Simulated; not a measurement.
# Relaxation around an O vacancy in LiLaO₂

An O vacancy in LiLaO₂, a crystal with space group P2₁/c: neutral, in a supercell of 63 atoms. The atoms were relaxed with PBEsol.

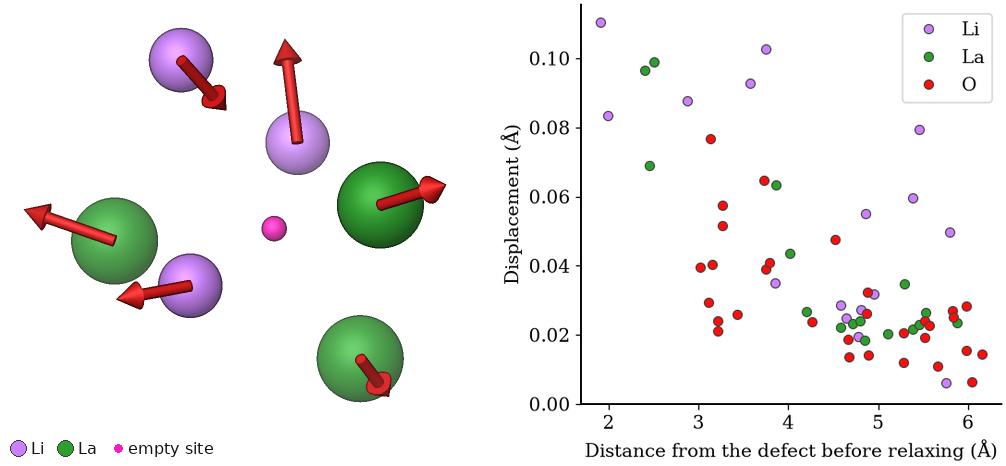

Left: the surroundings of the defect before relaxing, with arrows 14 times as long as the displacements. Right: how far each atom moves.

The nearest neighbours of the empty site are two Li. Their distance from it grows from 1.95 to 2.03 Å on average. The largest displacement is 0.11 Å; beyond 4.8 Å, half the shortest distance between a defect and its periodic image, no atom moves by more than 0.08 Å.

Measured cost: 86 s on 4 threads of Arm Neoverse V2, shared host (relaxation of atoms, PBEsol, Li16La16O31, 63 atoms, k-mesh 1×1×1, cutoff 420 eV).
